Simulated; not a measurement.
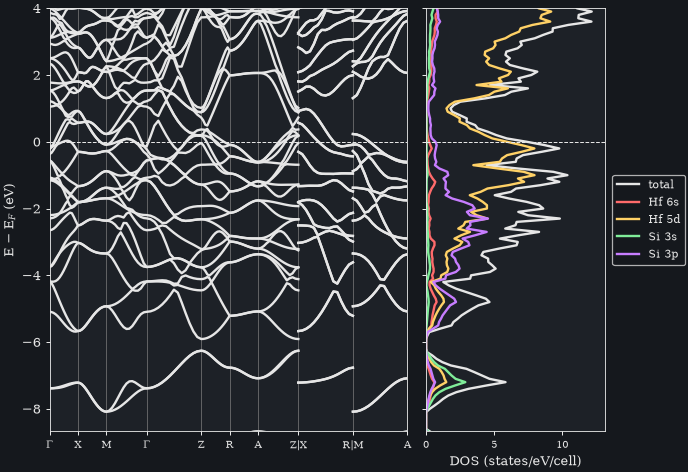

Band structure and density of states. Energies are counted from the Fermi level. The partial curves are projected on Löwdin-orthogonalised atomic shells.

> What lattice type does the k path imply?

A primitive tetragonal lattice: the path Γ–X–M–Γ–Z–R–A–Z|X–R|M–A runs through the special points of its Brillouin zone.

The input:

```
crystal:
  lattice:
    - [7.0336197553, 0.0, 0.0]
    - [0.0, 7.0336197553, 0.0]
    - [0.0, 0.0, 3.6650363685]
  atoms:
    - { symbol: Hf, position: [0.6734173001, 0.8265826999, 0.5] }
    - { symbol: Hf, position: [0.8265826999, 0.3265826999, 0.5] }
    - { symbol: Hf, position: [0.3265826999, 0.1734173001, 0.5] }
    - { symbol: Hf, position: [0.1734173001, 0.6734173001, 0.5] }
    - { symbol: Hf, position: [0.5, 0.5, 0.0] }
    - { symbol: Hf, position: [0.0, 0.0, 0.0] }
    - { symbol: Si, position: [0.6239492024, 0.1239492024, 0.0] }
    - { symbol: Si, position: [0.8760507976, 0.6239492024, 0.0] }
    - { symbol: Si, position: [0.1239492024, 0.3760507976, 0.0] }
    - { symbol: Si, position: [0.3760507976, 0.8760507976, 0.0] }
basis:
  ecutwfc: 420
kpoints:
  mp_grid: { grid: [6, 6, 10] }
  band_path:
    path:
      - [[0.0, 0.0, 0.0], [0.0, 0.5, 0.0], [0.5, 0.5, 0.0], [0.0, 0.0, 0.0], [0.0, 0.0, 0.5], [0.0, 0.5, 0.5], [0.5, 0.5, 0.5], [0.0, 0.0, 0.5]]
      - [[0.0, 0.5, 0.0], [0.0, 0.5, 0.5]]
      - [[0.5, 0.5, 0.0], [0.5, 0.5, 0.5]]
    npoints: 14
hamiltonian:
  xc: pbe
scf:
  occupations: { method: gaussian, width: 0.1 }
  n_extra_bands: 25
output:
  forces: true
  stress: true
  eigenvalues: true
  populations: true
  dos: { projected: true, de: 0.02, nscf_kmesh: { grid: [8, 8, 12] } }
  bader: true
  write_density: true
  write_potential: true
  elf: true
  volumetric_format: npy
```

Command:
```bash
dft run input.yaml --threads 1 --pin off --max-ram 2560MiB --backend cpu --events-out ev --progress --plain --runs-dir out
```

> Metal, semiconductor or insulator?

A metal: bands cross the Fermi level along this path.

> Which states dominate at the Fermi level?

By projected weight, the states within 0.3 eV of the Fermi level are Hf 5d (85 %).

Spin-orbit coupling is left out, which matters for Hf.

Run time: the PBE single point behind this (10 atoms in its input) needed 4.2 min on one thread of Intel Xeon Platinum 8488C (Sapphire Rapids), with a peak memory of 1.6 GiB. The host was shared, and the program was a development build.
